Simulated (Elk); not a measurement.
# Collinear magnetic orders of MnGe with Elk

Aim: find out whether MnGe carries moments, and which collinear order costs least.

Program: Elk 11.2.3 (patched build). Level of theory: PBE; all-electron APW+lo, Dirac cores, scalar-relativistic bands. Results are calculated unless marked as measured.

**What experiment says.**

For MnGe, B20 cubic (same polycrystalline sample, earlier work, 10 K), “Magnetic ground state and spin fluctuations in MnGe chiral magnet as studied by Muon Spin Rotation” (2016, arxiv:1602.01756) quotes earlier work: moment (ordered moment per Mn in the helical state) 1.83 μB [Ordered moment of the long-period helix at 10 K, from earlier neutron data; the …].

## Step 1: The starting structure

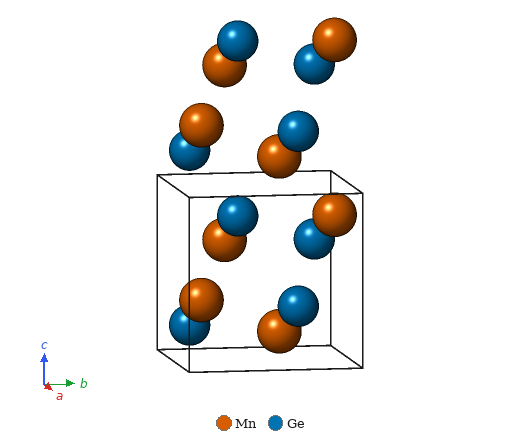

Start, viewed slightly off an axis; manganese orange, germanium blue. 1×1×2 cells are drawn.

The cell comes from a database of computed structures and need not be the stable phase.

## Step 2: Order 1, typed as ferro ++++

Parallel moments need no larger cell; this start tests for a ferromagnetic state only.

The last three numbers of an atom's line are a seed field in its sphere. It points against the wanted moment and shrinks by the factor reducebf each loop.

Input file elk.in:

```
tasks
  0

xctype
  20

rgkmax
  7.0

nempty
  8

swidth
  0.001837

reducebf
  0.5

epsengy
  1e-05

maxscl
  100

lmaxi
  3

spinpol
  .true.

sppath
  './'

avec
  8.92896172142 0.00000000000 0.00000000000
  0.00000000000 8.92896172142 0.00000000000
  0.00000000000 0.00000000000 8.92896172142

atoms
  2
  'Mn.in'
  4
  0.6371118200 0.1371118200 0.3628881800   0.000000 0.000000 -0.175000
  0.1371118200 0.3628881800 0.6371118200   0.000000 0.000000 -0.175000
  0.3628881800 0.6371118200 0.1371118200   0.000000 0.000000 -0.175000
  0.8628881800 0.8628881800 0.8628881800   0.000000 0.000000 -0.175000
  'Ge.in'
  4
  0.3423633700 0.8423633700 0.6576366300   0.000000 0.000000 0.000000
  0.8423633700 0.6576366300 0.3423633700   0.000000 0.000000 0.000000
  0.6576366300 0.3423633700 0.8423633700   0.000000 0.000000 0.000000
  0.1576366300 0.1576366300 0.1576366300   0.000000 0.000000 0.000000

ngridk
  8 8 8
```

Command:

```console
> OMP_NUM_THREADS=16 elk
```

Numbers of over 12 decimals in the logs are rounded to 6 here.

Log:

```text
Warning(init1): few empty states an atom for a second variation :    8.000000000
 they are its basis, with spin, DFT+U, afieldc (12 by default), in Hartree-Fock and RDMFT; 30 and more for pressures
Warning(gndstate): core states of species 2 leak from the muffin-tin :   0.7736799978E-03

--- INFO.OUT ---
┌─────────────────────────┐
│ Elk code version 11.2.3 │
└─────────────────────────┘

All units are atomic (Hartree, Bohr, etc.)

┌─────────────────────────────────────────────────┐
│ Ground-state run starting from atomic densities │
└─────────────────────────────────────────────────┘

Lattice vectors :
   8.928961721       0.000000000       0.000000000
   0.000000000       8.928961721       0.000000000
   0.000000000       0.000000000       8.928961721

Reciprocal lattice vectors :
  0.7036859943       0.000000000       0.000000000
   0.000000000      0.7036859943       0.000000000
   0.000000000       0.000000000      0.7036859943

Unit cell volume      :    711.8735936
Brillouin zone volume :   0.3484469935

Muffin-tin inner radius fraction :   0.1000000000E-01

Nuclei treated as point charges

Species : 1 (Mn)
 parameters loaded from : Mn.in
 name : manganese
 nuclear charge    :   -25.00000000
 electronic charge :    25.00000000
 atomic mass :    100145.9370
 muffin-tin radius :    2.254203603
 number of radial points in muffin-tin :    993
 inner part over the whole radius :   0.9982042387E-02
 number on inner part of muffin-tin    :    699
 approximate nuclear radius :   0.7074591925E-04
 number of mesh points to nuclear radius :    331
 atomic positions (lattice), magnetic fields (Cartesian) :
  1 :   0.00000000  0.00000000  0.00000000    0.00000000  0.00000000 -0.17500000
  2 :   0.50000000  0.22577636  0.27422364    0.00000000  0.00000000 -0.17500000
  3 :   0.72577636  0.50000000  0.77422364    0.00000000  0.00000000 -0.17500000
  4 :   0.22577636  0.72577636  0.50000000    0.00000000  0.00000000 -0.17500000

Species : 2 (Ge)
 parameters loaded from : Ge.in
 name : germanium
 nuclear charge    :   -32.00000000
 electronic charge :    32.00000000
 atomic mass :    132414.6196
 muffin-tin radius :    2.254203603
 number of radial points in muffin-tin :    993
 inner part over the whole radius :   0.9932329854E-02
 number on inner part of muffin-tin    :    701
 approximate nuclear radius :   0.7637961215E-04
 number of mesh points to nuclear radius :    341
 atomic positions (lattice), magnetic fields (Cartesian) :
  1 :   0.70525155  0.70525155  0.29474845    0.00000000  0.00000000  0.00000000
  2 :   0.20525155  0.52052481  0.97947519    0.00000000  0.00000000  0.00000000
  3 :   0.02052481  0.20525155  0.47947519    0.00000000  0.00000000  0.00000000
  4 :   0.52052481  0.02052481  0.79474845    0.00000000  0.00000000  0.00000000

Total number of atoms per unit cell :    8
Total muffin-tin volume :    383.8468802
 ratio of muffin-tin to unit cell volume :   0.5392065159

Spin treatment :
 spin-polarised
 global magnetic field (Cartesian) :    0.000000000       0.000000000       0.000000000
 collinear magnetisation in z-direction

Number of Bravais lattice symmetries :   48
Number of crystal symmetries         :   12
Crystal has no inversion symmetry
Complex Hermitian eigensolver will be used

k-point grid :      8     8     8
k-point offset :    0.000000000       0.000000000       0.000000000
k-point set is reduced with full crystal symmetry group
Total number of k-points :       56

Muffin-tin radius times maximum |G+k| :    7.000000000
 using average radius
Maximum |G+k| for APW functions       :    3.105309561
Maximum (1/2)|G+k|²                   :    4.821473734
Maximum |G| for potential and density :    12.00000000
Constant for pseudocharge density :    7
 order of it for each species :   14  14
 order of it for pair densities of each species (exact exchange by exxq0 0: 14) :   10  10
Radial integration step length :    1

G-vector grid sizes :     35    35    35
Number of G-vectors :    20719

Maximum angular momentum used for
 APW functions            :    8
 outer part of muffin-tin :    6
 inner part of muffin-tin :    3

Total nuclear charge    :   -228.0000000
Total core charge       :    112.0000000
Total valence charge    :    116.0000000
Total excess charge     :    0.000000000
Total electronic charge :    228.0000000

Effective Wigner radius, rₛ :   0.9066920526

Number of empty states         :     64
Total number of valence states :    246
Total number of core states    :    112

Third-order local-orbitals added for an l without core states : T
Total number of local-orbitals :    172

Exchange-correlation functional :     20     0     0
 Perdew-Burke-Ernzerhof, Phys. Rev. Lett. 77, 3865 (1996)
 gradient requirement :    1
 generalised gradient approximation (GGA)

Smearing type :    3
 Fermi-Dirac
Smearing width :   0.1837000000E-02
Effective electronic temperature (K) :    580.0787206

Mixing type :    3
 Broyden mixing, J. Phys. A: Math. Gen. 17, L317 (1984)

Kohn-Sham potential initialised from atomic data

┌──────────────────────────────┐
│ Self-consistent loop started │
└──────────────────────────────┘

┌─────────────────┐
│ Loop number : 1 │
└─────────────────┘

Energies :
 Fermi                       :     0.241951
 sum of occupied eigenvalues :     -7517.9263354070
 electron kinetic            :      13262.836157281
 core electron kinetic       :      12161.405075175
 Coulomb                     :     -25766.644291628
 Coulomb potential           :     -20078.003841969
 nuclear-nuclear             :     -2108.2719267326
 electron-nuclear            :     -27305.332490501
 Hartree                     :      3646.9601256057
 Madelung                    :     -15727.642370643
 xc potential                :     -702.34533060791
 xc effective B-field        :    -0.369621
 external B-field            :      0.000000
 exchange                    :     -517.72396271504
 correlation                 :     -10.957365406493
 electron entropic           :    -0.92648832549973E-03
 total energy                :     -13032.490388957
 (external B-field energy excluded from total)

Density of states at Fermi energy :    81.80417594
 (states/Hartree/unit cell)

Estimated indirect band gap :   0.1474186933E-03
 from k-point 37 to k-point 20
Estimated direct band gap   :   0.4606512268E-02
 at k-point 52

Charges :
 core                        :    112.0000000
 valence                     :    116.0000000
 interstitial                :    11.99810518
 muffin-tins (core leakage)
  species : 1 (Mn)
   atom 1                    :    23.87583345     ( -0.2210682570E-06)
   atom 2                    :    23.87583345     ( -0.2210682570E-06)
[...]
external B-field            :      0.000000
 exchange                    :     -517.70467421813
 correlation                 :     -10.957414565573
 electron entropic           :    -0.92389817936357E-03
 total energy                :     -13035.346028526
 (external B-field energy excluded from total)

Density of states at Fermi energy :    81.61203483
 (states/Hartree/unit cell)

Estimated indirect band gap :   0.1453497854E-03
 from k-point 37 to k-point 20
Estimated direct band gap   :   0.4397723093E-02
 at k-point 54

Charges :
 core                        :    112.0000000
 valence                     :    116.0000000
 interstitial                :    12.01270589
 muffin-tins (core leakage)
  species : 1 (Mn)
   atom 1                    :    23.86574183     ( -0.2210680847E-06)
   atom 2                    :    23.86574183     ( -0.2210680847E-06)
   atom 3                    :    23.86574183     ( -0.2210680847E-06)
   atom 4                    :    23.86574183     ( -0.2210680847E-06)
  species : 2 (Ge)
   atom 1                    :    30.13108169     (  0.8155956541E-03)
   atom 2                    :    30.13108169     (  0.8155956541E-03)
   atom 3                    :    30.13108169     (  0.8155956541E-03)
   atom 4                    :    30.13108169     (  0.8155956541E-03)
 total in muffin-tins        :    215.9872941
 total calculated charge     :    227.9964114
 total charge                :    228.0000000
 error                       :   0.3588649441E-02

Moments :
 interstitial                :  -0.1062718104
 muffin-tins
  species : 1 (Mn)
   atom 1                    :    2.174608936
   atom 2                    :    2.174608936
   atom 3                    :    2.174608936
   atom 4                    :    2.174608936
  species : 2 (Ge)
   atom 1                    :  -0.1051740188
   atom 2                    :  -0.1051740188
   atom 3                    :  -0.1051740188
   atom 4                    :  -0.1051740188
 total in muffin-tins        :    8.277739668
 total moment                :    8.171467857

RMS change in Kohn-Sham potential (target) :    4.966771026     (  0.1000000000E-05)
Absolute change in total energy (target)   :    2.855639569     (  0.1000000000E-04)

[... loops 3 to 19 left out ...]

┌──────────────────┐
│ Loop number : 20 │
└──────────────────┘

Energies :
 Fermi                       :     0.367233
 sum of occupied eigenvalues :     -7497.6220353167
 electron kinetic            :      13266.616928370
 core electron kinetic       :      12161.095018286
 Coulomb                     :     -25768.945923534
 Coulomb potential           :     -20077.217750117
 nuclear-nuclear             :     -2108.2719267326
 electron-nuclear            :     -27310.306200373
 Hartree                     :      3649.6322035716
 Madelung                    :     -15730.337048475
 xc potential                :     -686.68523464217
 xc effective B-field        :    -0.335978
 external B-field            :      0.000000
 exchange                    :     -517.71691327382
 correlation                 :     -10.956771915342
 electron entropic           :    -0.12808636893543E-02
 total energy                :     -13031.003961216
 (external B-field energy excluded from total)

Density of states at Fermi energy :    111.4199701
 (states/Hartree/unit cell)

Estimated indirect band gap :   0.1151507132E-02
 from k-point 48 to k-point 6
Estimated direct band gap   :   0.3676868660E-02
 at k-point 46

Charges :
 core                        :    112.0000000
 valence                     :    116.0000000
 interstitial                :    12.04853704
 muffin-tins (core leakage)
  species : 1 (Mn)
   atom 1                    :    23.66764980     ( -0.2210688255E-06)
   atom 2                    :    23.66764980     ( -0.2210688255E-06)
   atom 3                    :    23.66764980     ( -0.2210688255E-06)
   atom 4                    :    23.66764980     ( -0.2210688255E-06)
  species : 2 (Ge)
   atom 1                    :    30.32021594     (  0.7736799801E-03)
   atom 2                    :    30.32021594     (  0.7736799801E-03)
   atom 3                    :    30.32021594     (  0.7736799801E-03)
   atom 4                    :    30.32021594     (  0.7736799801E-03)
 total in muffin-tins        :    215.9514630
 total calculated charge     :    227.9966800
 total charge                :    228.0000000
 error                       :   0.3319982705E-02

Moments :
 interstitial                :  -0.3940473070E-01
 muffin-tins
  species : 1 (Mn)
   atom 1                    :    2.065215790
   atom 2                    :    2.065215790
   atom 3                    :    2.065215790
   atom 4                    :    2.065215790
  species : 2 (Ge)
   atom 1                    :  -0.1131627390
   atom 2                    :  -0.1131627390
   atom 3                    :  -0.1131627390
   atom 4                    :  -0.1131627390
 total in muffin-tins        :    7.808212203
 total moment                :    7.768807473

RMS change in Kohn-Sham potential (target) :   0.7127673729E-07 (  0.1000000000E-05)
Absolute change in total energy (target)   :   0.8275568689E-05 (  0.1000000000E-04)

Convergence targets achieved

┌──────────────────┐
│ Loop number : 21 │
└──────────────────┘

Energies :
 Fermi                       :     0.367233
 sum of occupied eigenvalues :     -7497.6220250906
 electron kinetic            :      13266.616938922
 core electron kinetic       :      12161.095024563
 Coulomb                     :     -25768.945923568
 Coulomb potential           :     -20077.217747006
 nuclear-nuclear             :     -2108.2719267326
 electron-nuclear            :     -27310.306203417
 Hartree                     :      3649.6322065826
 Madelung                    :     -15730.337050064
 xc potential                :     -686.68523645020
 xc effective B-field        :    -0.335980
 external B-field            :      0.000000
 exchange                    :     -517.71691495909
 correlation                 :     -10.956771743921
 electron entropic           :    -0.12808262793125E-02
 total energy                :     -13031.003952175
 (external B-field energy excluded from total)

Density of states at Fermi energy :    111.4163628
 (states/Hartree/unit cell)

Estimated indirect band gap :   0.1150997158E-02
 from k-point 48 to k-point 6
Estimated direct band gap   :   0.3677403795E-02
 at k-point 46

Charges :
 core                        :    112.0000000
 valence                     :    116.0000000
 interstitial                :    12.04853701
 muffin-tins (core leakage)
  species : 1 (Mn)
   atom 1                    :    23.66764965     ( -0.2210685945E-06)
   atom 2                    :    23.66764965     ( -0.2210685945E-06)
   atom 3                    :    23.66764965     ( -0.2210685945E-06)
   atom 4                    :    23.66764965     ( -0.2210685945E-06)
  species : 2 (Ge)
   atom 1                    :    30.32021610     (  0.7736799978E-03)
   atom 2                    :    30.32021610     (  0.7736799978E-03)
   atom 3                    :    30.32021610     (  0.7736799978E-03)
   atom 4                    :    30.32021610     (  0.7736799978E-03)
 total in muffin-tins        :    215.9514630
 total calculated charge     :    227.9966800
 total charge                :    228.0000000
 error                       :   0.3319983875E-02

Moments :
 interstitial                :  -0.3940642670E-01
 muffin-tins
  species : 1 (Mn)
   atom 1                    :    2.065224560
   atom 2                    :    2.065224560
   atom 3                    :    2.065224560
   atom 4                    :    2.065224560
  species : 2 (Ge)
   atom 1                    :  -0.1131636738
   atom 2                    :  -0.1131636738
   atom 3                    :  -0.1131636738
   atom 4                    :  -0.1131636738
 total in muffin-tins        :    7.808243545
 total moment                :    7.768837119

┌──────────────────────────────┐
│ Self-consistent loop stopped │
└──────────────────────────────┘

Warning : core states of species 2 leak from the muffin-tin :   0.7736799978E-03

Wrote STATE.OUT
```

Run time: 6.4 min. Hardware: 16 threads of Arm Neoverse V1, shared host; peak memory 2.3 GiB.

Spin moment in the muffin-tin sphere by atom:

| atom | spin moment in the muffin-tin sphere (μB) |
| --- | --- |
| Mn1 | 2.07 |
| Mn2 | 2.07 |
| Mn3 | 2.07 |
| Mn4 | 2.07 |
| Ge5 | -0.11 |
| Ge6 | -0.11 |
| Ge7 | -0.11 |
| Ge8 | -0.11 |

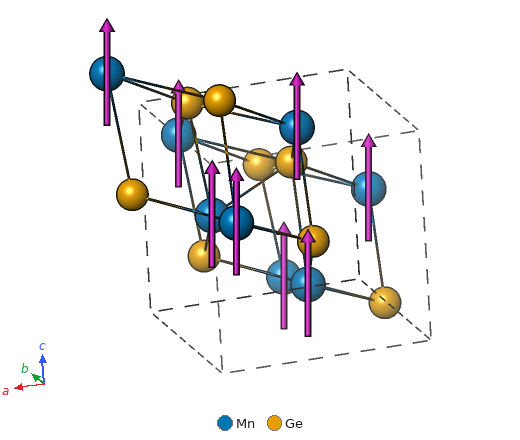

Spin moment in the muffin-tin sphere as arrows, the longest 2.07 μB. Up and down stand for the sign. Arrows give size and sign along the axis of quantisation, drawn up and down the page. 1×2×1 cells are drawn.

This step gave:

| Quantity | Value |
| --- | --- |
| density of states at the Fermi level | 4.094 states/eV/cell |
| moment between the spheres | -0.03941 μB |
| magnetization | 7.769 μB |
| final state | ferromagnetic |

After 21 cycles the largest moment stands at 2.07 μB.

(Continued in part 2 of 2.)

[Logs and program files are shortened in this print: banners, set-up blocks, solver, clock and traceback lines can be left out without a mark of their own.]

[Logs are printed without paths, hosts, clocks, repeated set-up lines and the standing remarks that a program may print on its own settings, such as how far it seeks lower states.]

[Hosts, paths, dates, database ids (printed as entryN), source tags and the programs' standing remarks are cut or masked in the printed files.]

[Where a cell is said to come from a database of computed structures, the database is the Materials Project.]
